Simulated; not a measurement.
# Ti: a line through a two-coordinate scan

One line of a two-coordinate grid on Ti (P6/mmm, No. 191; 3 atoms in the cell): lattice constant a (and b) is varied, at lattice constant c = 3.000 Å.

Computed with an electronic-structure code (DFT PBEsol, scalar-relativistic, plane waves, PAW, unless a step's input says otherwise).

73 further runs of the same task are left out: 73 set aside as unsound or not needed. Runs told in other sessions of the task aren't counted.

## 1. The starting structure

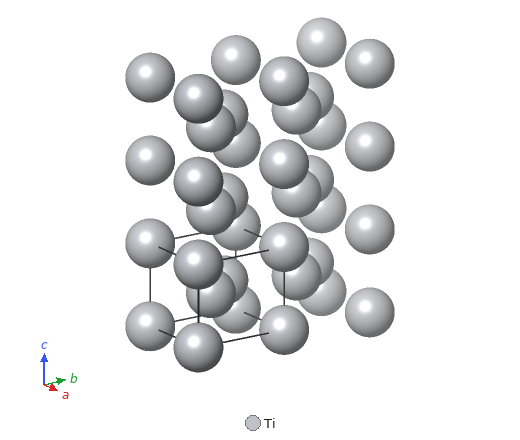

The starting structure, seen slightly off an axis (titanium light grey). 1×2×3 cells are drawn. Atoms on the faces are drawn again on the opposite ones.

Structure file:

```
CELL_PARAMETERS angstrom
4.51492 0.00000 0.00000
-2.25746 3.91003 0.00000
0.00000 0.00000 2.79831
ATOMIC_POSITIONS crystal
Ti 0.00000 0.00000 0.00000
Ti 0.33333 0.66667 0.50000
Ti 0.66667 0.33333 0.50000
```

It goes back to an entry of the Materials Project, which need not be the stable form.

It is the result of an earlier relaxation at this level (volume 16.47 Å³/atom; gap on the mesh: none (metal)).

## 2. What is varied

The energy is mapped over the lattice constants a and c of the conventional cell.

First coordinate, lattice constant a (and b): 11 values from 4.380 to 4.650 Å. Second coordinate, lattice constant c: 11 values from 2.462 to 3.134 Å.

Nothing else is relaxed (symmetry fixes all fractional coordinates). Energies count from the relaxed crystal. Points are written as (first, second).

## 3. Grid point (4.380 Å, 3.000 Å)

Contents of input.yaml:

```yaml
crystal:
  lattice:
    - [4.3795, 0.0, 0.0]
    - [-2.18975, 3.7927582559, 0.0]
    - [0.0, 0.0, 2.9998]
  atoms:
    - { symbol: Ti, position: [0.0, 0.0, 0.0] }
    - { symbol: Ti, position: [0.3333333333, 0.6666666667, 0.5] }
    - { symbol: Ti, position: [0.6666666667, 0.3333333333, 0.5] }
basis:
  ecutwfc: 520.0
kpoints:
  mp_grid: { grid: [12, 12, 14] }
hamiltonian:
  xc: pbesol
  pseudopotentials: { kind: paw, paw: { folder: soft_1 } }
scf:
  occupations: { method: gaussian, width: 0.15 }
output:
  forces: true
  stress: true
  eigenvalues: true
```

Command:

```console
dft run input.yaml --threads 2 --pin off --max-ram 4096MiB --backend cpu --events-out ev --progress --plain --runs-dir out
```

The program printed, shortened:

```text
Warning: <dir> the record states the generating functional pbe (its physics header spells it `PBE`), which answers neither for hamiltonian.xc's functional nor for the pbesol family's — results may be inconsistent (PPs are generated against a specific XC)
Warning: RAYON_NUM_THREADS=2 ignored (pool sized by the plan → 2); use --threads N
[...]
Pseudopotentials: kind: paw
Pseudopotential: Ti, paw, valence charge 12, recommended cutoff 420 eV (normal), <dir>
Functional definition: PBEsol
[...]
Crystal: 3 atoms, lattice volume = 49.828 Å³
Basis set: ecut = 520 eV, 1337 PW (Γ), exchange–correlation on 72×72×48 points (8 copies of the dense FFT grid, shifted against one another)
Bands: 22, of which v1, the nominal top of the filled ones, is band 18 counted from 1 (17 counted from 0)
Symmetry: 24 space group operations
Space group: P6/mmm (ITA 191), of the structure as read, at distance tolerance 3.7e-5 Å
k-points: 152 of 2016
[...]
SCF iter   1: F=—  HF=-7422.364991 eV  |F-HF|=—  |Δ(HF+E_count)|=         —  Δρ=6.88e-2  dr2=2.91e0  ethr=3.10e-3  ⟨swp⟩=3.1  Hψ=11467  notcnv=0
[...]
SCF iter   8: F=-7421.578309 eV  HF=-7421.578309 eV  |F-HF|=5.75e-8  |Δ(HF+E_count)|=   1.24e-7  Δρ=8.19e-6  dr2=6.11e-8  ethr=2.78e-10  ⟨swp⟩=3.2  Hψ=11318  notcnv=0
the search or the solves at the SCF's close seem to have found levels that the self-consistency loop had missed (the run counts 6). By its estimate they hold under 1e-12 electrons; where the run keeps them, the occupations were computed again with them
[...]
SCF converged after 8 iterations
Free energy (F): -7421.578309 eV
[...]
E sigma→0 (E₀):  -7421.561893 eV
Entropy (-TS):   -0.032831 eV (-10.944 meV/atom)
Fermi energy:    13.806091 eV
[...]
--- Forces (eV/Å), atoms counted from 1 ---
  atom   1  Ti     0.00000000    -0.00000000     0.00000000
  atom   2  Ti    -0.00000000     0.00000000     0.00000000
  atom   3  Ti    -0.00000000    -0.00000000     0.00000000
[...]
--- Stress (GPa, compression-positive) ---
        4.513831       0.000000       0.000000
        0.000000       4.513831       0.000000
        0.000000       0.000000     -12.133328
  P = ⅓ Tr σ = -1.0352 GPa (-10.352 kbar)
--- Band table (eV; the first three rows and the last of 152) ---
  k-point 0: bands = ["-42.8423", "-42.5186", "-42.2486", "-19.2872", "-19.2872", "-19.2187", "-19.2187", "-18.9914", "-18.6806", "-18.5426", "-18.3838", "-18.3838", "7.6303", "11.5930", "13.2047", "13.2047", "13.3152", "13.3152", "14.3289", "15.0292", "15.0950", "15.0950"]
[...]
```

Wall time 3.9 s (2 threads of Intel Xeon 6975P-C (Granite Rapids), shared host); peak memory 0.52 GiB.

That is 61 meV/atom from the zero.

## 4. Grid point (4.407 Å, 3.000 Å)

Edit input.yaml of step 3 so:

```diff
@@ -2,4 +2,4 @@
   lattice:
-    - [4.3795, 0.0, 0.0]
-    - [-2.18975, 3.7927582559, 0.0]
+    - [4.4066, 0.0, 0.0]
+    - [-2.2033, 3.8162275443, 0.0]
     - [0.0, 0.0, 2.9998]
```

Command:

```console
dft run input.yaml --threads 2 --pin off --max-ram 4096MiB --backend cpu --events-out ev --progress --plain --runs-dir out
```

The program printed, shortened:

```text
[...]
SCF converged after 8 iterations
Free energy (F): -7421.592332 eV
[...]
E sigma→0 (E₀):  -7421.575729 eV
Entropy (-TS):   -0.033206 eV (-11.069 meV/atom)
Fermi energy:    13.607028 eV
[...]
--- Forces (eV/Å), atoms counted from 1 ---
  atom   1  Ti     0.00000000     0.00000000     0.00000000
  atom   2  Ti     0.00000000     0.00000000     0.00000000
  atom   3  Ti     0.00000000    -0.00000000     0.00000000
[...]
--- Stress (GPa, compression-positive) ---
        2.762749       0.000000       0.000000
        0.000000       2.762749       0.000000
        0.000000       0.000000     -12.800807
  P = ⅓ Tr σ = -2.4251 GPa (-24.251 kbar)
--- Band table (eV; the first three rows and the last of 152) ---
  k-point 0: bands = ["-43.0611", "-42.7393", "-42.4853", "-19.5014", "-19.5014", "-19.4194", "-19.4194", "-19.2055", "-18.9079", "-18.7768", "-18.6252", "-18.6252", "7.4539", "11.4449", "12.9969", "12.9969", "13.1083", "13.1083", "14.0883", "14.7838", "14.9126", "14.9126"]
[...]
```

Run time: 3.9 s. Hardware: 2 threads of Intel Xeon 6975P-C (Granite Rapids), shared host; peak memory 0.52 GiB.

That is 57 meV/atom from the zero.

## 5. The run at (4.434 Å, 3.000 Å)

Edit input.yaml of step 4 so:

```diff
@@ -2,4 +2,4 @@
   lattice:
-    - [4.4066, 0.0, 0.0]
-    - [-2.2033, 3.8162275443, 0.0]
+    - [4.4336, 0.0, 0.0]
+    - [-2.2168, 3.8396102302, 0.0]
     - [0.0, 0.0, 2.9998]
```

Command:

```console
dft run input.yaml --threads 2 --pin off --max-ram 4096MiB --backend cpu --events-out ev --progress --plain --runs-dir out
```

The program printed, shortened:

```text
[...]
SCF converged after 8 iterations
Free energy (F): -7421.599746 eV
[...]
E sigma→0 (E₀):  -7421.582909 eV
Entropy (-TS):   -0.033673 eV (-11.224 meV/atom)
Fermi energy:    13.411323 eV
[...]
--- Forces (eV/Å), atoms counted from 1 ---
  atom   1  Ti    -0.00000000    -0.00000000     0.00000000
  atom   2  Ti     0.00000000    -0.00000000     0.00000000
  atom   3  Ti     0.00000000     0.00000000     0.00000000
[...]
--- Stress (GPa, compression-positive) ---
        1.082081       0.000000      -0.000000
        0.000000       1.082081      -0.000000
       -0.000000      -0.000000     -13.395352
  P = ⅓ Tr σ = -3.7437 GPa (-37.437 kbar)
--- Band table (eV; the first three rows and the last of 152) ---
  k-point 0: bands = ["-43.2759", "-42.9562", "-42.7173", "-19.7118", "-19.7118", "-19.6172", "-19.6172", "-19.4160", "-19.1309", "-19.0063", "-18.8616", "-18.8616", "7.2820", "11.2988", "12.7936", "12.7936", "12.9058", "12.9058", "13.8526", "14.5434", "14.7332", "14.7332"]
[...]
```

It took 4 s on 2 threads of Intel Xeon 6975P-C (Granite Rapids), shared host; peak memory 0.52 GiB.

On the map this point reads 54 meV/atom.

## 6. Grid point (4.461 Å, 3.000 Å)

Edit input.yaml of step 5 so:

```diff
@@ -2,4 +2,4 @@
   lattice:
-    - [4.4336, 0.0, 0.0]
-    - [-2.2168, 3.8396102302, 0.0]
+    - [4.4607, 0.0, 0.0]
+    - [-2.23035, 3.8630795187, 0.0]
     - [0.0, 0.0, 2.9998]
```

Command:

```console
dft run input.yaml --threads 2 --pin off --max-ram 4096MiB --backend cpu --events-out ev --progress --plain --runs-dir out
```

The program printed, shortened:

```text
Warning: <dir> the record states the generating functional pbe (its physics header spells it `PBE`), which answers neither for hamiltonian.xc's functional nor for the pbesol family's — results may be inconsistent (PPs are generated against a specific XC)
Warning: RAYON_NUM_THREADS=2 ignored (pool sized by the plan → 2); use --threads N
[...]
[... 3 set-up lines as earlier in the session ...]
[...]
Crystal: 3 atoms, lattice volume = 51.693 Å³
Basis set: ecut = 520 eV, 1397 PW (Γ), exchange–correlation on 72×72×48 points (8 copies of the dense FFT grid, shifted against one another)
Bands: 22, of which v1, the nominal top of the filled ones, is band 18 counted from 1 (17 counted from 0)
[... 2 set-up lines as earlier in the session ...]
k-points: 152 of 2016
[...]
SCF iter   1: F=—  HF=-7422.398667 eV  |F-HF|=—  |Δ(HF+E_count)|=         —  Δρ=6.77e-2  dr2=2.87e0  ethr=3.10e-3  ⟨swp⟩=3.1  Hψ=11383  notcnv=0
[...]
SCF iter   8: F=-7421.600783 eV  HF=-7421.600784 eV  |F-HF|=7.80e-8  |Δ(HF+E_count)|=   1.34e-7  Δρ=9.48e-6  dr2=8.24e-8  ethr=2.78e-10  ⟨swp⟩=3.2  Hψ=11353  notcnv=0
the search or the solves at the SCF's close seem to have found levels that the self-consistency loop had missed (the run counts 7). By its estimate they hold under 1e-12 electrons; where the run keeps them, the occupations were computed again with them
[...]
SCF converged after 8 iterations
Free energy (F): -7421.600783 eV
[...]
E sigma→0 (E₀):  -7421.583700 eV
Entropy (-TS):   -0.034166 eV (-11.389 meV/atom)
Fermi energy:    13.217630 eV
[...]
--- Forces (eV/Å), atoms counted from 1 ---
  atom   1  Ti    -0.00000000    -0.00000000     0.00000000
  atom   2  Ti    -0.00000000     0.00000000     0.00000000
  atom   3  Ti    -0.00000000    -0.00000000     0.00000000
[...]
--- Stress (GPa, compression-positive) ---
       -0.538931       0.000000       0.000000
        0.000000      -0.538931       0.000000
        0.000000       0.000000     -13.931876
  P = ⅓ Tr σ = -5.0032 GPa (-50.032 kbar)
--- Band table (eV; the first three rows and the last of 152) ---
[... band rows left out ...]
[...]
```

Wall time 3.9 s (2 threads of Intel Xeon 6975P-C (Granite Rapids), shared host); peak memory 0.52 GiB.

Energy on the map's scale: 54 meV/atom.

## 7. The run at (4.488 Å, 3.000 Å)

Edit input.yaml of step 6 so:

```diff
@@ -2,4 +2,4 @@
   lattice:
-    - [4.4607, 0.0, 0.0]
-    - [-2.23035, 3.8630795187, 0.0]
+    - [4.4878, 0.0, 0.0]
+    - [-2.2439, 3.8865488071, 0.0]
     - [0.0, 0.0, 2.9998]
```

Command:

```console
dft run input.yaml --threads 2 --pin off --max-ram 4096MiB --backend cpu --events-out ev --progress --plain --runs-dir out
```

The program printed, shortened:

```text
[...]
SCF converged after 8 iterations
Free energy (F): -7421.595580 eV
[...]
E sigma→0 (E₀):  -7421.578259 eV
Entropy (-TS):   -0.034643 eV (-11.548 meV/atom)
Fermi energy:    13.026704 eV
[...]
--- Forces (eV/Å), atoms counted from 1 ---
  atom   1  Ti     0.00000000    -0.00000000    -0.00000000
  atom   2  Ti    -0.00000000     0.00000000     0.00000000
  atom   3  Ti     0.00000000    -0.00000000    -0.00000000
[...]
--- Stress (GPa, compression-positive) ---
       -2.094008       0.000000      -0.000000
        0.000000      -2.094008      -0.000000
       -0.000000      -0.000000     -14.415086
  P = ⅓ Tr σ = -6.2010 GPa (-62.010 kbar)
--- Band table (eV; the first three rows and the last of 152) ---
  k-point 0: bands = ["-43.6982", "-43.3828", "-43.1716", "-20.1249", "-20.1249", "-20.0079", "-20.0079", "-19.8301", "-19.5683", "-19.4560", "-19.3246", "-19.3246", "6.9485", "11.0094", "12.3966", "12.3966", "12.5103", "12.5103", "13.3908", "14.0728", "14.3354", "14.3354"]
[...]
```

Run time: 3.9 s. Hardware: 2 threads of Intel Xeon 6975P-C (Granite Rapids), shared host; peak memory 0.53 GiB.

That is 56 meV/atom from the zero.

[end of part 1 of 2]
